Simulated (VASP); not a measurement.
# Where the states of LaRhSi₃ lie

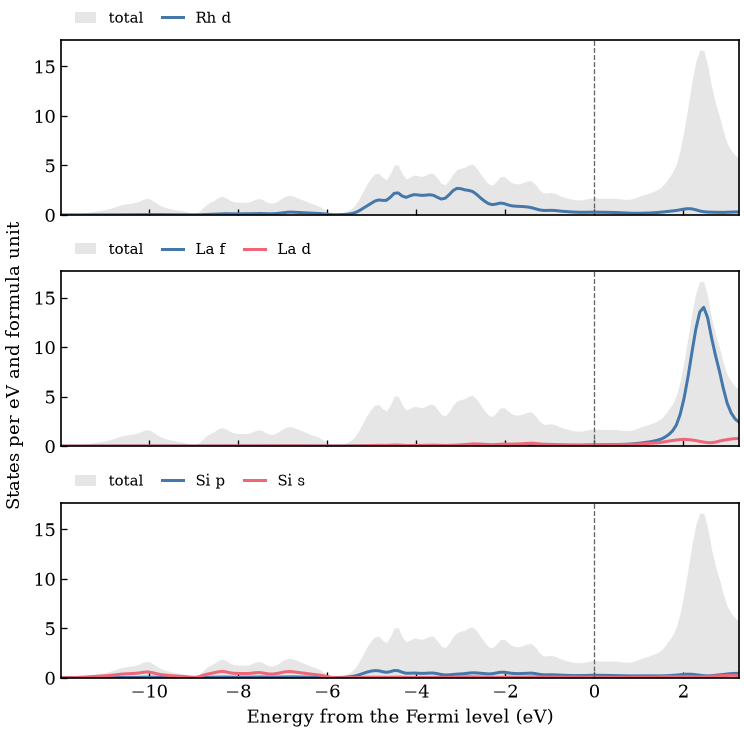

LaRhSi₃, tetragonal, space group I4mm (No. 107), with a = 4.212 Å and c = 9.734 Å. Computed with LDA in VASP (9 × 9 × 9 k-points). The curves are smoothed (Gaussian, σ = 0.1 eV). Projections count the spheres around the atoms, so they don't add up to the total; percentages are shares of the projected part. Zero is the Fermi level.

At the Fermi level lie 1.7 states per eV and formula unit, a mix of Rh d (33 %), Si p (31 %) and La d (16 %). That is read off the smoothed curve; the run's unsmoothed value, 2.1, hangs more on the mesh. The tallest filled peak in the plot stands near −2.7 eV and is mainly Rh d (73 %) with Si p (15 %).

Empty 4f states come out too low at this level.

Run time: 20 s on 4 MPI ranks of Intel Xeon 6975P-C (Granite Rapids), shared host (VASP, SCF and DOS, LDA, LaSi3Rh, 5 atoms, k-mesh 9×9×9, cutoff 400 eV).
